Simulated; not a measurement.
Single-point calculation, with input and output: TiO₂ (charge +0.5)

System: TiO₂ (P4₂/mnm, 6 atoms in the cell, total charge +0.5).
Method: DFT PBE+U, scalar-relativistic, plane waves, PAW, Ueff = 4 eV on Ti d, no spin polarisation.

The structure derives from an entry of the Crystallography Open Database. Figures and captions count atoms from 1; the log counts them from 0 in places.

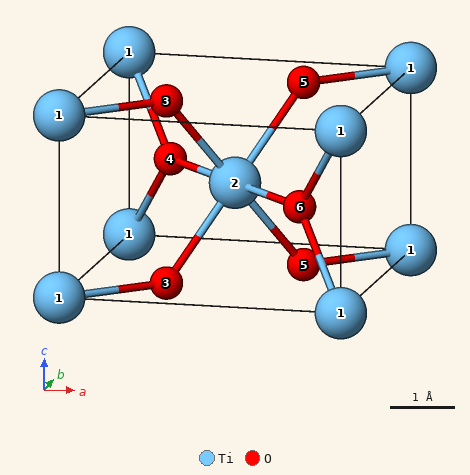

**Figure 1.** The input geometry (ball-and-stick view of the cell of the calculation, seen slightly off an axis; atoms are numbered from 1 in the order of the input). Near neighbours in the crystal (not all of them lie inside the picture): Ti has 6 O at 1.95 to 1.98 Å; O has 3 Ti at 1.95 to 1.98 Å.

## Results in brief

| quantity | value |
| --- | --- |
| outcome | converged |
| space group (tolerance 0.01 Å) | P4₂/mnm (136) |
| electrons treated | 47.500 |
| free energy | −7275.1946 eV |
| Fermi energy | 8.727 eV |
| gap on the k-point mesh | none (metallic) |
| pressure | 15.23 GPa |
| largest force (length of the vector) | 0.291 eV/Å |
| hardware | 2 threads of Intel Xeon @ 2.90GHz (Ice Lake), 64 GiB of memory available, shared host |
| wall time | 29 s (CPU time 58 s) |
| peak memory | 0.48 GiB |

## Input file
```yaml
crystal:
  lattice:
    - [4.5922, 0.0, 0.0]
    - [0.0, 4.5922, 0.0]
    - [0.0, 0.0, 2.9574]
  atoms:
    - { symbol: Ti, position: [0.0, 0.0, 0.0] }
    - { symbol: Ti, position: [0.5, 0.5, 0.5] }
    - { symbol: O, position: [0.30496, 0.30496, 0.0] }
    - { symbol: O, position: [0.19504, 0.80496, 0.5] }
    - { symbol: O, position: [0.69504, 0.69504, 0.0] }
    - { symbol: O, position: [0.80496, 0.19504, 0.5] }
total_charge: 0.5
basis:
  ecutwfc: 420
  fft_grid_basis: typed
kpoints:
  mp_grid: { grid: [6, 6, 8] }
hamiltonian:
  xc: pbe
  hubbard: { sites: [{ species: Ti, l: d, u_eff: 4.0 }] }
scf:
  occupations: { method: gaussian, width: 0.05 }
output:
  forces: true
  stress: true
  eigenvalues: true
  bader: true
  write_density: true
  volumetric_format: npy
```

Command:
```bash
dft run input.yaml --threads 2 --pin off --max-ram 4096MiB --backend cpu --events-out ev --progress --plain --runs-dir out
```

## Output
```
Ti: projections on atomic orbitals take those of the free atom [Ne] 3s2 3p6 3d2 4s2, of charge +0.00 (hamiltonian.pseudopotentials.projection_atoms); the dataset's partial waves leave at most 4.1e-7 of an orbital's norm unspanned inside its sphere
O: projections on atomic orbitals take those of the free atom [He] 2s2 2p4, of charge +0.00 (hamiltonian.pseudopotentials.projection_atoms); the dataset's partial waves leave at most 1.9e-8 of an orbital's norm unspanned inside its sphere
Engine: dft, x86_64-unknown-linux-gnu
Pseudopotentials: kind: paw
Pseudopotential: Ti, paw, valence charge 12, recommended cutoff 420 eV (normal), Ti.paw
Pseudopotential: O, paw, valence charge 6, recommended cutoff 420 eV (normal), O.paw
Functional definition: PBE
  parameter kappa = 0.804
  parameter beta = 0.06672455060314922
  exchange = pbe_x(kappa = kappa, mu = beta*pi^2/3)
  correlation = pbe_c(beta = beta)
Crystal: 6 atoms, lattice volume = 62.367 Å³
Basis set: ecut = 420 eV, 1217 PW (Γ), exchange–correlation on 64×64×40 points (8 copies of the dense FFT grid, shifted against one another)
Bands: 30, of which v1, the nominal top of the filled ones, is band 24 counted from 1 (23 counted from 0)
Symmetry: 16 space group operations
Space group: P42/mnm (ITA 136), of the structure as read, at distance tolerance 4.0e-5 Å
k-points: 50 of 288
Non-local potential: Ti, projectors of the file, l = 0: 3, l = 1: 2, l = 2: 3, l = 3: 1
Non-local potential: O, projectors of the file, l = 0: 2, l = 1: 2, l = 2: 1
PAW form: soft (Blöchl's): semilocal exchange-correlation on the pseudo side does not see the compensation charge
PAW one-centre angular grid: Ti, 590 points (default); XC on 64 Gauss nodes
PAW one-centre angular grid: O, 110 points (default); XC on 64 Gauss nodes
Initial density: superposition of atomic densities (chi_scale 0.1, normalization cell, long waves of neutral atoms scaled as one to the charged cell's electrons under a Hubbard term (reshape's long-wave potential 0.00 eV rms, cloud 2.26 Å wide))
Initial wavefunctions: pseudopotential atomic-orbital guess
Functional: x = pbe(κ = 0.804, μ = 0.2195149727645171), c = pbe(β = 0.06672455060314922)
SCF iter   1: F=—  HF=-7275.860632 eV  |F-HF|=—  |Δ(HF+E_count)|=         —  Δρ=9.23e-2  dr2=5.01e0  ethr=3.10e-3  ⟨swp⟩=5.0  Hψ=5890  notcnv=0
preconditioner: auto → Resta (q_TF=auto, 2.607 Å⁻¹)  ε∞=7.8  [insulator: Δε(μ)=0.061 eV  Ē_g=10.155 eV  σ=0.050 eV  W_gap=0.51  n_scr=18 (ndim 8)  ℏωp=26.4 eV  f_vac=0.000  D(μ)=1.99/eV (n_scr^D=10)  ε∞_Penn≈7.8]
SCF iter   2: F=—  HF=-7275.218865 eV  |F-HF|=—  |Δ(HF+E_count)|=   6.42e-1  Δρ=4.88e-2  dr2=1.09e0  ethr=3.10e-3  ⟨swp⟩=2.2  Hψ=2928  notcnv=0  defer=77
preconditioner: auto → Kerker (q_TF=auto, 2.607 Å⁻¹)  [metal: Δε(μ)=0.027 eV  Ē_g=9.340 eV  σ=0.050 eV  W_gap=0.29  n_scr=18 (ndim 8)  ℏωp=26.4 eV  f_vac=0.000  D(μ)=1.81/eV (n_scr^D=10)]
SCF iter   3: F=—  HF=-7275.169690 eV  |F-HF|=—  |Δ(HF+E_count)|=   4.92e-2  Δρ=2.51e-2  dr2=3.81e-1  ethr=2.30e-3  ⟨swp⟩=2.0  Hψ=2210  notcnv=0  defer=77
SCF iter   4: F=—  HF=-7275.183749 eV  |F-HF|=—  |Δ(HF+E_count)|=   1.41e-2  Δρ=5.73e-3  dr2=2.73e-2  ethr=8.02e-4  ⟨swp⟩=2.3  Hψ=2429  notcnv=0  defer=77
SCF iter   5: F=—  HF=-7275.191835 eV  |F-HF|=—  |Δ(HF+E_count)|=   8.09e-3  Δρ=2.07e-3  dr2=3.22e-3  ethr=5.76e-5  ⟨swp⟩=2.4  Hψ=2282  notcnv=0  defer=75
SCF iter   6: F=—  HF=-7275.194463 eV  |F-HF|=—  |Δ(HF+E_count)|=   2.63e-3  Δρ=5.45e-4  dr2=2.22e-4  ethr=6.78e-6  ⟨swp⟩=2.0  Hψ=2110  notcnv=0  defer=75
SCF iter   7: F=—  HF=-7275.194635 eV  |F-HF|=—  |Δ(HF+E_count)|=   1.71e-4  Δρ=1.18e-4  dr2=8.16e-6  ethr=4.67e-7  ⟨swp⟩=2.0  Hψ=2137  notcnv=0  defer=75
SCF iter   8: F=—  HF=-7275.194644 eV  |F-HF|=—  |Δ(HF+E_count)|=   9.28e-6  Δρ=2.39e-5  dr2=2.65e-7  ethr=1.72e-8  ⟨swp⟩=2.0  Hψ=2206  notcnv=0  defer=75
SCF iter   9: F=-7275.194644 eV  HF=-7275.194644 eV  |F-HF|=8.36e-9  |Δ(HF+E_count)|=   4.05e-7  Δρ=3.86e-6  dr2=5.62e-9  ethr=2.11e-10  ⟨swp⟩=9.6  Hψ=6410  notcnv=0
SCF 1 converged in 9 iterations: F = -7275.194644 eV  dr2 = 5.62e-9
  greatest PAW one-centre occupation: 0.999 electrons in one spin orbital (limit 2), on the Ti atom at site 1 (counted from 0), in its partial waves of l = 0
SCF converged after 9 iterations
Free energy (F): -7275.194644 eV
Harris-Foulkes:  -7275.194644 eV  (|F-HF|=8.36e-9)
Internal energy: -7275.192377 eV  (E = F + TS)
E sigma→0 (E₀):  -7275.193511 eV
Entropy (-TS):   -0.002267 eV (-0.378 meV/atom)
Fermi energy:    8.726946 eV
--- Per-component energies (eV) ---
  E_band       = -400.302717
  E_kinetic    = 1237.634103
  E_local      = -3068.509663  (includes V_loc(G=0)·N_el)
  E_nonlocal   = 191.846418
  E_hartree    = 1161.702797
  E_xc         = -488.385250
  E_vxc        = -618.265786  (∫ρ·V_xc dr)
  E_hubbard    = 6.186748  (on-site DFT+U / exact-exchange correction)
  E_vhub       = 4.323955  (the Hubbard potential's part of the band-sum identity)
  E_paw        = -2718.582774  (= ΣΔE_a)
  E_vpaw       = -470.744904  (= ΣTr[D̂ρ^β])
  E_aug_tail   = 0.010068  (compensation charges beyond the density's cutoff)
  E_ewald      = -3597.094824
  E_smearing   = -0.002267  (= −TS)
  E_closure    = 0.000000  (closes the sum)
  E_deformation_potential = 9.455063  (in the stress; not in F)
  Σ components = -7275.194644   (vs F -7275.194644, Δ=0.00e0)
--- Forces (eV/Å), atoms counted from 1 ---
  atom   1  Ti     0.00000000    -0.00000000     0.00000000
  atom   2  Ti     0.00000000     0.00000000     0.00000000
  atom   3  O     -0.20570096    -0.20570096     0.00000000
  atom   4  O      0.20570096    -0.20570096     0.00000000
  atom   5  O      0.20570096     0.20570096     0.00000000
  atom   6  O     -0.20570096     0.20570096     0.00000000
  max |Σ_I F_I| component: 0.00e0 eV/Å
--- Stress (GPa, compression-positive) ---
       12.844535       0.000000       0.000000
        0.000000      12.844535       0.000000
        0.000000       0.000000      20.014666
  P = ⅓ Tr σ = 15.2346 GPa (152.346 kbar)
--- Band table (eV; the first three rows and the last of 50) ---
  k-point 0: bands = ["-48.4950", "-48.4766", "-24.7499", "-24.7499", "-24.5997", "-24.5997", "-24.5540", "-24.5218", "-8.9519", "-7.6641", "-7.0537", "-7.0537", "3.6707", "4.1146", "4.7556", "5.5479", "5.5479", "6.6976", "6.6976", "7.2821", "8.5717", "8.8188", "8.8188", "9.2990", "11.9009", "12.0918", "12.4054", "12.4284", "12.4284", "13.6975"]
  k-point 1: bands = ["-48.4893", "-48.4729", "-24.7335", "-24.7335", "-24.6150", "-24.5969", "-24.5969", "-24.5869", "-8.7938", "-7.5822", "-7.1124", "-7.1124", "3.8734", "4.2657", "4.9232", "5.3796", "5.3796", "6.8557", "7.0165", "7.0165", "8.0058", "8.5606", "8.5606", "9.2038", "12.1989", "12.2192", "12.3289", "12.5630", "12.5630", "13.9390"]
  k-point 2: bands = ["-48.4737", "-48.4627", "-24.7605", "-24.7424", "-24.6928", "-24.6928", "-24.5918", "-24.5918", "-8.3799", "-7.4081", "-7.2580", "-7.2580", "4.3960", "4.6221", "5.2881", "5.2881", "5.4116", "6.0000", "6.9240", "7.4910", "7.4910", "7.8978", "7.8978", "8.8262", "12.2537", "12.4118", "12.7830", "12.9008", "12.9008", "13.7121"]
  k-point 49: bands = ["-48.4467", "-48.4467", "-24.9602", "-24.9602", "-24.6189", "-24.6189", "-24.6041", "-24.6041", "-7.5530", "-7.5530", "-7.3471", "-7.3471", "4.7147", "4.7147", "4.8131", "4.8131", "5.8240", "5.8240", "6.5305", "6.5305", "8.0974", "8.0974", "8.6189", "8.6189", "12.5355", "12.5355", "12.9346", "12.9346", "13.1945", "13.1945"]
Occupation matrices written to [file]
--- Bader charges: 6 sites ---
  site symbol  charge [e]  shift [e]
     0     Ti      2.4620     0.0039
     1     Ti      2.4620     0.0039
     2      O     -1.1060     0.0020
     3      O     -1.1060     0.0020
     4      O     -1.1060     0.0020
     5      O     -1.1060     0.0020
  estimated error of the sums over rays = 3.9e-4 e
```

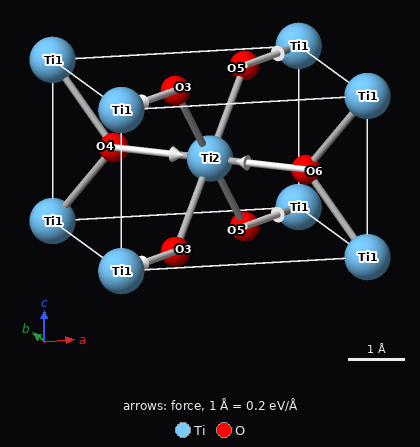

**Figure 2.** Forces on the atoms as white arrows (ball-and-stick view of the cell of the calculation, seen slightly off an axis; atoms are numbered from 1 in the order of the input). The largest act on all 4 O atoms (0.29 eV/Å). The geometry is not a stationary point of this energy.

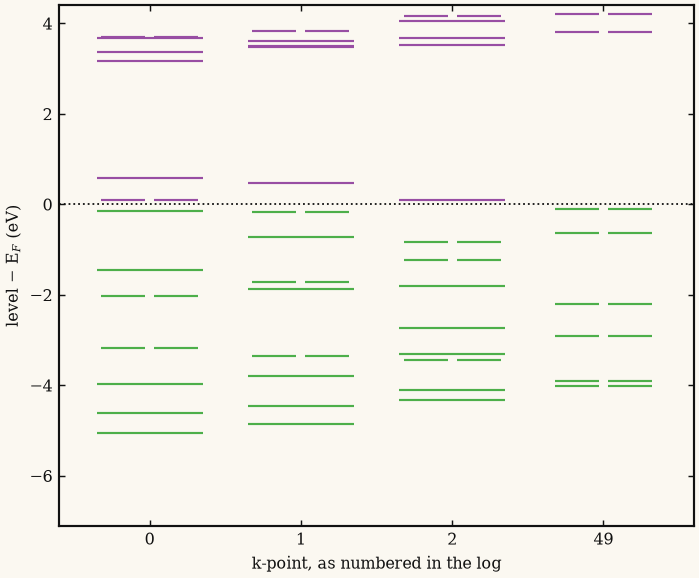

**Figure 3.** Kohn–Sham levels near the Fermi level (dotted) at the few k-points that the log prints; levels within 0.02 eV of each other stand side by side. The system is metallic on the full mesh.
